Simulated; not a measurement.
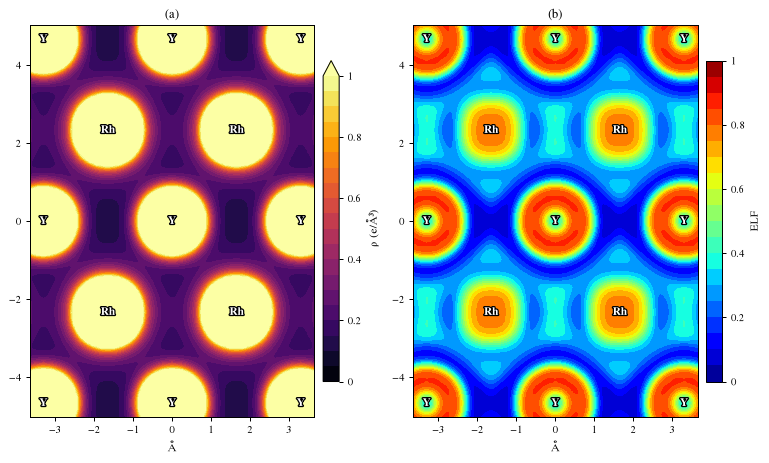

The picture shows: YRh. (a) valence pseudo-density; (b) electron localisation function on the (011) plane of the conventional cell.

Space group Pm-3m; changed on purpose from its base cell (mode 4 frozen in at +0.000 Å, equal normal strain along x, y and z -0.0250); computed pressure about 11 GPa in this cell; computed without spin polarisation.

The calculation used DFT PBEsol, scalar-relativistic, plane waves, PAW.

The density is the valence pseudo-density of a PAW calculation; it isn't the true density close to the nuclei.

**What do the fields say about this system?**

The section cuts through Y and Rh sites. Y–Rh (2.86 Å): ρ is about 0.26 e/Å³ halfway; the ELF is about 0.20 at the midpoint; no shared electron pair shows on this line. Between the atoms the lowest density in this plane is 0.12 e/Å³. The features right at Y and Rh lie inside the PAW spheres, where the map follows smoothed inner orbitals and isn't to be read closely.

**Does the calculation give a band gap?**

It is metallic or semimetallic at this level of theory: no gap opens.

Run time: the PBEsol single point behind this (2 atoms in its input) took 5.6 s of wall time on one thread of Intel Xeon Platinum 8175M (Skylake/Cascade Lake), with a peak memory of 0.42 GiB. The host was shared, so the time is rough. The program was a development build.
